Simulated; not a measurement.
# H5OSbSi: single points with varied inputs, part 2 of 2

Gaussian basis; the settings change from run to run. The steps go on from the part before.

## 7. BHLYP/def2-SVPD

Set apart from the defaults: multiplicity 3, D3(BJ) with three-body dispersion, high accuracy, the search for lower states set to off.

Input file in.yaml:

```yaml
crystal:
  periodic: [false, false, false]
  atoms:
    - {symbol: Si, position_ang: [-0.877601, 1.026110, -0.354250]}
    - {symbol: O, position_ang: [0.108207, 0.001751, 0.450136]}
    - {symbol: Sb, position_ang: [1.416930, -1.333419, -0.152825]}
    - {symbol: H, position_ang: [-2.268582, 0.498217, -0.392203]}
    - {symbol: H, position_ang: [-0.414993, 1.216610, -1.760411]}
    - {symbol: H, position_ang: [-0.879753, 2.341484, 0.336346]}
    - {symbol: H, position_ang: [2.399635, -1.148813, 1.238787]}
    - {symbol: H, position_ang: [0.608355, -2.659042, 0.578619]}
basis:
  gaussian: {orbitals: def2-SVPD}
magnetization: {spin_polarized: true, initial_magnetization: 2}
hamiltonian: {xc: {name: BHLYP}, dispersion: d3bjatm}
accuracy: high
scf: {lower_state_search: off}
```

On the command line:

```console
$ dft run in.yaml --threads 2 --pin off --events-out ev --progress --plain --max-ram 4352MiB
```

Output:

```text
Functional definition: BHLYP
  name "BHLYP"
  cite "Becke, J. Chem. Phys. 98, 1372 (1993) doi:10.1063/1.464304"
  cite "Becke, Phys. Rev. A 38, 3098 (1988) doi:10.1103/PhysRevA.38.3098"
  cite "Lee, Yang & Parr, Phys. Rev. B 37, 785 (1988) doi:10.1103/PhysRevB.37.785"
  parameter a = 0.5
  exchange = (1 - a)*b88_x + a*exact_x
  correlation = lyp_c
these checks for a lower state are left out or cut short: stability, starts, cluster_reference, orbital_swaps, neighbouring_geometries, increment
2538 factors; integrals over basis functions are off by at most 3.6e-9 eV
mean field evaluation 1: about -16527.4417 eV, gradient 3.6e1 eV
mean field evaluation 2: about -16507.2239 eV, gradient 7.6e1 eV
mean field evaluation 4: about -16533.0131 eV, gradient 1.2e0 eV
mean field evaluation 8: about -16533.0446 eV, gradient 8.5e-2 eV
mean field evaluation 16: about -16533.0452 eV, gradient 3.6e-3 eV
mean field evaluation 32: about -16533.0452 eV, gradient 1.9e-6 eV
mean field -16533.04516725 eV, -607.5782033958 hartree, gradient 6.1e-8 eV, S^2 2.007781; 0 other end points of the search recorded, 0 dependent functions left out
reference -16533.04519876 eV, -607.5782045539 hartree; 26, 24 occupied and 93, 95 virtual orbitals, 2538 factors
Total energy: -16533.30541780 eV, -607.5877674272 hartree
Checks for a lower state left out: stability, starts, cluster_reference, orbital_swaps, neighbouring_geometries, increment
```

Wall time 10 s (2 threads of Arm Neoverse V2, shared host); peak memory 0.46 GiB.

⟨S²⟩ 2.008.

## 8. r2SCAN50/def2-SVPD

Options: D3(BJ) with three-body dispersion.

Changes to in.yaml since step 7:

```diff
@@ -13,5 +13,3 @@
   gaussian: {orbitals: def2-SVPD}
-magnetization: {spin_polarized: true, initial_magnetization: 2}
-hamiltonian: {xc: {name: BHLYP}, dispersion: d3bjatm}
-accuracy: high
-scf: {lower_state_search: off}
+hamiltonian: {xc: {name: r2SCAN50}, dispersion: d3bjatm}
+output: {forces: true}
```

Launched as before.

Output:

```text
Functional definition: r2SCAN50
  name "r2SCAN50"
  cite "Bursch, Neugebauer, Ehlert & Grimme, J. Chem. Phys. 156, 134105 (2022) doi:10.1063/5.0086040"
  cite "Furness, Kaplan, Ning, Perdew & Sun, J. Phys. Chem. Lett. 11, 8208 (2020) doi:10.1021/acs.jpclett.0c02405"
  cite "Furness, Kaplan, Ning, Perdew & Sun, J. Phys. Chem. Lett. 11, 9248 (2020) doi:10.1021/acs.jpclett.0c03077"
  parent r2scan
  parameter a = 0.5
  parameter k0 = 0.174
  parameter k1 = 0.065
  parameter a1 = 4.9479
  exchange = (1 - a)*r2scan_x(k0 = k0, k1 = k1, a1 = a1) + a*exact_x
  correlation = r2scan_c
1261 factors; integrals over basis functions are off by at most 8.3e-4 eV
mean field evaluation 1: about -16534.7112 eV, gradient 4.4e1 eV
mean field evaluation 2: about -16529.6652 eV, gradient 6.7e1 eV
mean field evaluation 4: about -16538.3097 eV, gradient 5.7e-1 eV
mean field evaluation 8: about -16538.3621 eV, gradient 2.8e-2 eV
mean field evaluation 16: about -16538.3621 eV, gradient 2.3e-5 eV
mean field -16538.36211111 eV, -607.7735974788 hartree, gradient 2.3e-5 eV, S^2 0.000000; 0 other end points of the search recorded, 0 dependent functions left out
the calculation of the forces begins
reference -16538.36211907 eV, -607.7735977713 hartree; 25, 25 occupied and 94, 94 virtual orbitals, 1261 factors
Total energy: -16538.42399071 eV, -607.7758715120 hartree
Atom 0 at    -0.877601     1.026110    -0.354250 Å, force    -0.348130     0.362496    -0.184356 eV/Å
Atom 1 at     0.108207     0.001751     0.450136 Å, force     0.064960    -0.079192     0.195409 eV/Å
Atom 2 at     1.416930    -1.333419    -0.152825 Å, force     0.217572    -0.337881     0.206485 eV/Å
Atom 3 at    -2.268582     0.498217    -0.392203 Å, force     0.104386     0.029168     0.001078 eV/Å
Atom 4 at    -0.414993     1.216610    -1.760411 Å, force    -0.011971    -0.030228     0.101975 eV/Å
Atom 5 at    -0.879753     2.341484     0.336346 Å, force    -0.002323    -0.090771    -0.055997 eV/Å
Atom 6 at     2.399635    -1.148813     1.238787 Å, force    -0.106229    -0.011369    -0.170086 eV/Å
Atom 7 at     0.608355    -2.659042     0.578619 Å, force     0.081734     0.157778    -0.094507 eV/Å
Dipole moment:     0.238162    -0.228987    -0.156287 e Å
```

It took 4.3 s on 2 threads of Arm Neoverse V2, shared host.

Largest force 0.535 eV/Å, dipole 1.76 D.

## 9. B97M-V/def2-SVPD

Set apart from the defaults: a grid of angular degree 11.

Changes to in.yaml since step 8:

```diff
@@ -12,4 +12,3 @@
 basis:
-  gaussian: {orbitals: def2-SVPD}
-hamiltonian: {xc: {name: r2SCAN50}, dispersion: d3bjatm}
-output: {forces: true}
+  gaussian: {orbitals: def2-SVPD, final_grid: {core_spheres: 5, valence_spheres: 4, degree: 11}}
+hamiltonian: {xc: {name: B97M-V}}
```

Launched as before.

Output:

```text
Functional definition: B97M-V
  name "B97M-V"
  cite "Mardirossian & Head-Gordon, J. Chem. Phys. 142, 074111 (2015) doi:10.1063/1.4907719"
  cite "Becke, J. Chem. Phys. 107, 8554 (1997) doi:10.1063/1.475007"
  cite "Vydrov & Van Voorhis, J. Chem. Phys. 133, 244103 (2010) doi:10.1063/1.3521275"
  # Of w^i u^j: cxij and so on, Table III.
  parameter cx00 = 1.000
  parameter cx01 = 1.308
  parameter cx02 = 1.901
  parameter cx10 = 0.416
  parameter cx11 = 3.070
  parameter css00 = 1.000
  parameter css02 = -1.855
  parameter css10 = -5.668
  parameter css32 = -20.497
  parameter css42 = -20.364
  parameter cos00 = 1.000
  parameter cos01 = 1.573
  parameter cos03 = -6.298
  parameter cos10 = 2.535
  parameter cos32 = -6.427
  parameter b = 6.0
  parameter c = 0.01
  gx(w, u) = cx00 + cx01*u + cx02*u^2 + (cx10 + cx11*u)*w
  gss(w, u) = css00 + css02*u^2 + css10*w + (css32*w^3 + css42*w^4)*u^2
  gos(w, u) = cos00 + cos01*u + cos03*u^3 + cos10*w + cos32*w^3*u^2
  exchange = spin_sum(e_x_unif_s*gx(b97_w, b97_u_x))
  correlation = spin_sum(e_c_pw_mod_same_spin*gss(b97_w, b97_u_same))
      + integral(e_c_pw_mod_opposite_spin*gos(b97_w_opposite, b97_u_opposite)) + vv10(b, c)
1097 factors; their error is unknown
mean field evaluation 1: about -16530.8729 eV, gradient 5.8e1 eV
mean field evaluation 2: about -16453.7772 eV, gradient 1.8e2 eV
mean field evaluation 4: about -16537.1194 eV, gradient 7.2e0 eV
mean field evaluation 8: about -16537.3289 eV, gradient 6.3e-1 eV
mean field evaluation 16: about -16537.3300 eV, gradient 1.2e-3 eV
mean field -16537.32996205 eV, -607.7356667004 hartree, gradient 5.1e-5 eV, S^2 0.000000; 0 other end points of the search recorded, 0 dependent functions left out
reference -16537.33003341 eV, -607.7356693228 hartree; 25, 25 occupied and 94, 94 virtual orbitals, 1097 factors
Total energy: -16537.33003341 eV, -607.7356693228 hartree
```

Wall time 3.6 s (2 threads of Arm Neoverse V2, shared host).

## 10. CAM-B3LYP/def2-mTZVP

Options: D3(BJ) dispersion.

Changes to in.yaml since step 9:

```diff
@@ -12,3 +12,3 @@
 basis:
-  gaussian: {orbitals: def2-SVPD, final_grid: {core_spheres: 5, valence_spheres: 4, degree: 11}}
-hamiltonian: {xc: {name: B97M-V}}
+  gaussian: {orbitals: def2-mTZVP}
+hamiltonian: {xc: {name: CAM-B3LYP}, dispersion: d3bj}
```

Launched as before.

Output:

```text
Functional definition: CAM-B3LYP
  name "CAM-B3LYP"
  cite "Yanai, Tew & Handy, Chem. Phys. Lett. 393, 51 (2004) doi:10.1016/j.cplett.2004.06.011"
  cite "Iikura, Tsuneda, Yanai & Hirao, J. Chem. Phys. 115, 3540 (2001) doi:10.1063/1.1383587"
  cite "Becke, Phys. Rev. A 38, 3098 (1988) doi:10.1103/PhysRevA.38.3098"
  cite "Lee, Yang & Parr, Phys. Rev. B 37, 785 (1988) doi:10.1103/PhysRevB.37.785"
  cite "Vosko, Wilk & Nusair, Can. J. Phys. 58, 1200 (1980) doi:10.1139/p80-159"
  parameter alpha = 0.19
  parameter beta = 0.46
  parameter omega = 0.33/bohr
  parameter ac = 0.81
  # Exact exchange under (alpha + beta erf(omega r))/r, Becke's under what is left of 1/r.
  exchange = (1 - alpha - beta)*b88_x + beta*b88_x_sr(omega) + alpha*exact_x + beta*exact_x_lr(omega)
  correlation = (1 - ac)*vwn5_c + ac*lyp_c
977 factors; their error is unknown
318 factors; integrals over basis functions are off by at most 1.6e-5 eV
mean field evaluation 1: about -16539.0563 eV, gradient 5.6e1 eV
mean field evaluation 2: about -16526.9931 eV, gradient 9.7e1 eV
mean field evaluation 4: about -16544.0862 eV, gradient 1.1e0 eV
mean field evaluation 8: about -16544.2643 eV, gradient 3.6e-1 eV
mean field evaluation 16: about -16544.2645 eV, gradient 3.0e-5 eV
mean field -16544.26447687 eV, -607.9905054196 hartree, gradient 3.0e-5 eV, S^2 0.000000; 0 other end points of the search recorded, 0 dependent functions left out
reference -16544.26460937 eV, -607.9905102890 hartree; 25, 25 occupied and 72, 72 virtual orbitals, 977 factors
Total energy: -16544.41098517 eV, -607.9958895006 hartree
```

It took 1.4 s on 2 threads of Arm Neoverse V2, shared host.

## 11. All runs side by side

| level | charge | multiplicity | geometry | functions | energy (eV) | time |
| --- | --- | --- | --- | --- | --- | --- |
| PBEsol/def2-SVP | 0 | 1 | relaxed, point charge | 83 | -16504.441 | 0.5 s |
| wB97X-V/STO-3G | 0 | 1 | relaxed | 46 | -180040.938 | 3.4 s |
| RPBE/STO-3G | 0 | 1 | relaxed | 46 | -180044.309 | 0.85 s |
| HSE06/def2-SVPD | 0 | 1 | relaxed | 119 | -16534.230 | 2.8 s |
| LC-wPBE/ANO-RCC-VTZP | 1 | 2 | relaxed | 202 | -186351.018 | 47 s |
| BHLYP/def2-SVPD | 0 | 3 | relaxed | 119 | -16533.305 | 10 s |
| r2SCAN50/def2-SVPD | 0 | 1 | relaxed | 119 | -16538.424 | 4.3 s |
| B97M-V/def2-SVPD | 0 | 1 | relaxed | 119 | -16537.330 | 3.6 s |
| CAM-B3LYP/def2-mTZVP | 0 | 1 | relaxed | 97 | -16544.411 | 1.4 s |

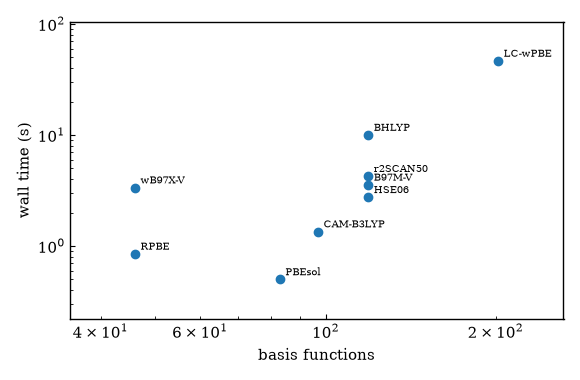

Wall time against the number of basis functions (shared host).

## 12. What came out

What follows sums up all 2 parts.

| quantity | value |
| --- | --- |
| runs | 9 |
| quickest | PBEsol/def2-SVP, 0.5 s |
| slowest | LC-wPBE/ANO-RCC-VTZP, 47 s |
| spread of total energies, same state and geometry | 163510.1 eV |
| dipole, same state and geometry | 0.28 to 1.76 D |

What this shows: Run time spans a factor of 93, from PBEsol/def2-SVP to LC-wPBE/ANO-RCC-VTZP. The jobs differ in tasks and options as well as level. Total energies at one charge and spin differ by 163510 eV between levels, so only differences within one level mean anything. At the PBE0-D4/def2-TZVP geometry and in the same state, runs without warnings or point charges leave forces up to 2.58 eV/Å (RPBE/STO-3G).
